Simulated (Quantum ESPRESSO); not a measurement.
# The crystal structure of NaH

NaH, cubic, space group Fm3̄m (No. 225), a = 4.697 Å. This is the relaxed structure, by PBEsol with D3(BJ) dispersion in Quantum ESPRESSO.

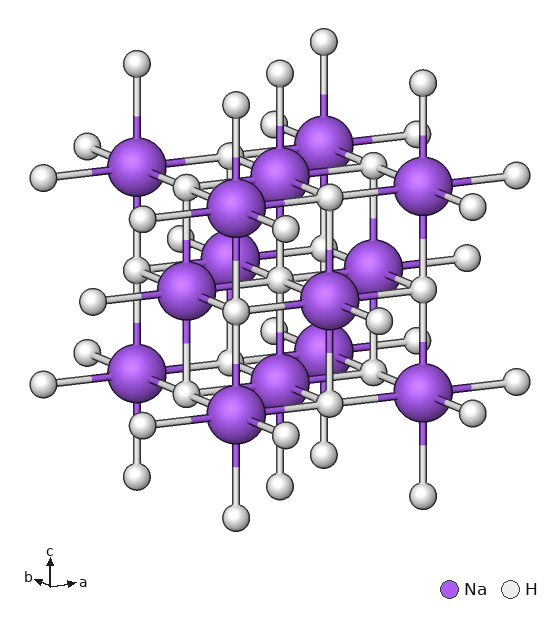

Atoms beyond the cell are drawn where they complete the neighbours of those inside.

**How many H atoms surround each Na, and how are they arranged?** Six H, at the corners of a regular octahedron, 2.35 Å away.

**And seen from H: to which atoms is it bound?** To six Na.

**Which formula do these two numbers give?** Each Na has 6 bonds to H and each H has 6 to Na, so there is 6/6 = 1 H for each Na: NaH.

Measured cost: 15 s on 4 MPI ranks of Intel Xeon at 2.30GHz, shared host (Quantum ESPRESSO's pw.x, cell relaxation, PBEsol+D3(BJ), NaH, 2 atoms, k-mesh 6×6×6, cutoff 612.3 eV).

[This study's Quantum ESPRESSO runs used version 7.5.]
